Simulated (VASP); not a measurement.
# The band structure of CsI, by element

CsI (space group Pm3̄m, No. 221); a = 4.407 Å. An LDA calculation by VASP (a plane-wave cutoff of 350 eV and 6 × 6 × 6 k-points). The size of the dots shows how much of each state lies on each element, as shares of the weight projected on atoms.

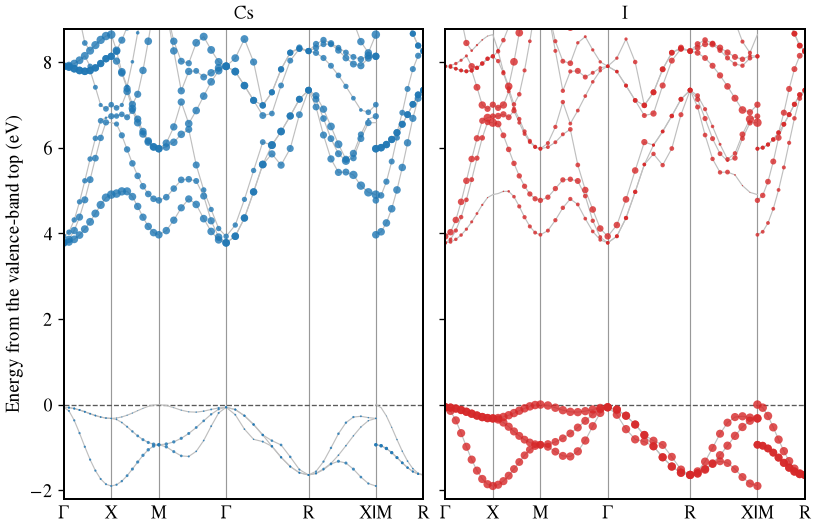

At the valence-band top, at M, nearly all of the weight lies on I. At the conduction-band bottom, at Γ, 82 % of the weight lies on Cs and 18 % on I. On the lines shown, the highest filled state is at M, the lowest empty one at Γ. That makes an indirect gap of 3.78 eV. Vertical transitions start at 3.84 eV, at Γ. LDA as a rule gives too small a gap, so the measured one is probably larger. Spin–orbit coupling is left out; with I in the crystal it would split and shift some of these bands, gaps included.

The run (VASP, SCF and bands, LDA, CsI, 2 atoms, k-mesh 6×6×6, cutoff 350 eV) took 11 s on 4 MPI ranks of AMD EPYC 7R43 (Zen 3), shared host.
